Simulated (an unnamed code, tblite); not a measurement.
**The cluster Cd₆Se₆: spin-state energies by level**

Is the singlet the ground state of the cluster Cd₆Se₆? Other spin states are computed and compared level by level.

Program: unnamed code, Gaussian basis. Level of theory: as each input shows. These are calculated values, not measurements.

Levels to be run: triplet, at the geometry of the singlet (GFN1-xTB, GFN2-xTB, PBE-D4/def2-SVP, r2SCAN-D4/def2-SVP); the singlet's energies come from earlier runs.

15 further runs of the same task are left out: 13 that didn't finish, 2 set aside as unsound or not needed. Runs told in other sessions of the task aren't counted.

## (1) The geometry

The singlet was relaxed beforehand with PBE-D4/def2-SVP. At that level it is the lowest of the isomers that a small search found.

12 atoms, charge 0, spin multiplicity 1.

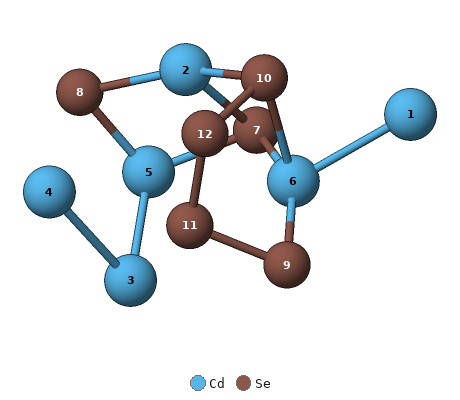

The structure; cadmium blue, selenium brown; atoms are numbered from 1 in the order of the file.

Cd takes a core potential in the def2 sets. No spin-orbit coupling is included.

## (2) Triplet at the fixed geometry, GFN1-xTB

Tight binding, by tblite at 300 K electronic temperature and without a spin-polarisation term:

```python
tblite.interface.Calculator('GFN1-xTB', numbers, positions, charge=0, uhf=2).singlepoint()
```

Energy -693.1727 eV.

## (3) Triplet at the fixed geometry, GFN2-xTB

Tight binding, by tblite at 300 K electronic temperature and without a spin-polarisation term:

```python
tblite.interface.Calculator('GFN2-xTB', numbers, positions, charge=0, uhf=2).singlepoint()
```

Energy -621.1009 eV.

## (4) Triplet at the fixed geometry, PBE-D4/def2-SVP

Input file in.yaml:

```yaml
crystal:
  periodic: [false, false, false]
  atoms:
    - {symbol: Cd, position_ang: [4.480925, -0.400310, -1.263127]}
    - {symbol: Cd, position_ang: [-0.061383, -2.122045, 0.529726]}
    - {symbol: Cd, position_ang: [-1.724929, 2.391494, 1.576762]}
    - {symbol: Cd, position_ang: [-3.798765, 0.202877, 0.036600]}
    - {symbol: Cd, position_ang: [-0.617245, 0.005010, 2.628459]}
    - {symbol: Cd, position_ang: [1.888928, 0.706583, -0.085617]}
    - {symbol: Se, position_ang: [1.882247, -0.588215, 2.121354]}
    - {symbol: Se, position_ang: [-2.155730, -1.967629, 1.987098]}
    - {symbol: Se, position_ang: [1.004029, 2.584054, -1.565301]}
    - {symbol: Se, position_ang: [1.031331, -1.650570, -1.778812]}
    - {symbol: Se, position_ang: [-1.085189, 1.408156, -1.418816]}
    - {symbol: Se, position_ang: [-0.844240, -0.569416, -2.768337]}
basis:
  gaussian: {orbitals: def2-SVP}
magnetization: {spin_polarized: true, initial_magnetization: 2}
hamiltonian: {xc: pbe, dispersion: d4}
scf: {omitted_lower_state_checks: [starts]}
output: {orbitals: {seedname: orbitals}}
```

Launch:

```sh
> dft run in.yaml --threads 4 --pin off --events-out ev --progress --plain --max-ram 6963MiB
```

Log:

```text
Functional definition: PBE
  name "PBE"
  cite "Perdew, Burke & Ernzerhof, Phys. Rev. Lett. 77, 3865 (1996) doi:10.1103/PhysRevLett.77.3865"
  parent pbe
  parameter kappa = 0.804
  parameter beta = 0.06672455060314922
  exchange = pbe_x(kappa = kappa, mu = beta*pi^2/3)
  correlation = pbe_c(beta = beta)
these checks for a lower state are left out or cut short: starts
3924 factors; their error is unknown
mean field evaluation 1: about -419376.4252 eV, gradient 3.8e1 eV
mean field evaluation 2: about -419287.0537 eV, gradient 1.1e2 eV
mean field evaluation 4: about -419374.6840 eV, gradient 3.4e1 eV
mean field evaluation 8: about -419385.5591 eV, gradient 3.2e0 eV
mean field evaluation 16: about -419385.0659 eV, gradient 1.4e-1 eV
mean field evaluation 32: about -419385.0662 eV, gradient 1.0e-4 eV
mean field -419385.06615589 eV, -15412.1169118213 hartree, gradient 1.7e-5 eV, S^2 2.003483; 0 other end points of the search recorded, 0 dependent functions left out
reference -419385.06621547 eV, -15412.1169140108 hartree; 163, 161 occupied and 215, 217 virtual orbitals, 3924 factors
Total energy: -419386.61471063 eV, -15412.1738201582 hartree
Checks for a lower state left out: starts
```

Run time: 22 s. Hardware: 4 threads of Intel Xeon Platinum 8488C, shared host; peak memory 1.7 GiB.

From the report: HOMO -3.72 eV, LUMO -5.01 eV (over both spins; with the spin held, an empty level of the minority spin lies below the top filled one); ⟨S²⟩ 2.003 (pure: 2.00).

## (5) Triplet at the fixed geometry, r2SCAN-D4/def2-SVP

start.molden holds the orbitals of an earlier run on this state, given as this run's starting guess.

Changes to in.yaml since step 4:

```diff
@@ -16,5 +16,5 @@
 basis:
-  gaussian: {orbitals: def2-SVP}
+  gaussian: {orbitals: def2-SVP, initial_orbitals: start.molden}
 magnetization: {spin_polarized: true, initial_magnetization: 2}
-hamiltonian: {xc: pbe, dispersion: d4}
+hamiltonian: {xc: r2scan, dispersion: d4}
 scf: {omitted_lower_state_checks: [starts]}
```

The command is unchanged.

Log:

```text
Functional definition: r2SCAN
  name "r2SCAN"
  cite "Furness, Kaplan, Ning, Perdew & Sun, J. Phys. Chem. Lett. 11, 8208 (2020) doi:10.1021/acs.jpclett.0c02405"
  cite "Furness, Kaplan, Ning, Perdew & Sun, J. Phys. Chem. Lett. 11, 9248 (2020) doi:10.1021/acs.jpclett.0c03077"
  parent r2scan
  parameter k0 = 0.174
  parameter k1 = 0.065
  parameter a1 = 4.9479
  exchange = r2scan_x(k0 = k0, k1 = k1, a1 = a1)
  correlation = r2scan_c
these checks for a lower state are left out or cut short: starts
3924 factors; their error is unknown
mean field evaluation 1: about -419452.2026 eV, gradient 8.5e0 eV
mean field evaluation 2: about -419452.4226 eV, gradient 3.3e-1 eV
mean field evaluation 4: about -419451.8441 eV, gradient 9.2e-2 eV
mean field evaluation 8: about -419451.8442 eV, gradient 2.5e-5 eV
mean field -419451.84421456 eV, -15414.5709602136 hartree, gradient 2.6e-5 eV, S^2 2.013007; 0 other end points of the search recorded, 0 dependent functions left out
reference -419451.84424409 eV, -15414.5709612989 hartree; 163, 161 occupied and 215, 217 virtual orbitals, 3924 factors
Total energy: -419452.22286149 eV, -15414.5848752315 hartree
Checks for a lower state left out: starts
```

It took 46 s on 4 threads of Intel Xeon Platinum 8488C, shared host; peak memory 2 GiB.

HOMO -3.91 eV, LUMO -5.10 eV (over both spins; with the spin held, an empty level of the minority spin lies below the top filled one); ⟨S²⟩ 2.013 (pure: 2.00).

## (6) Triplet less singlet, vertical

The singlet's energies are those of its earlier runs, whose logs aren't repeated here.

```csv
level,"triplet less singlet, vertical (eV)",time
GFN1-xTB,+1.792,-
GFN2-xTB,+1.686,-
PBE-D4/def2-SVP,+1.204,33 s
r2SCAN-D4/def2-SVP,+1.232,67 s
```

Times add the two runs. Tight binding without a spin term can't rank spin states.

## (7) What came out

```
                                               quantity                                     value
triplet less singlet, vertical, functionals in def2-SVP  +1.204 (PBE-D4) to +1.232 eV (r2SCAN-D4)
```

**Reading.** All functionals put the triplet above the singlet, over a spread of 0.028 eV. The checks for a lower triplet were left out, so another state of that spin may lie lower. These are electronic energies, without zero-point motion, entropy or surroundings.
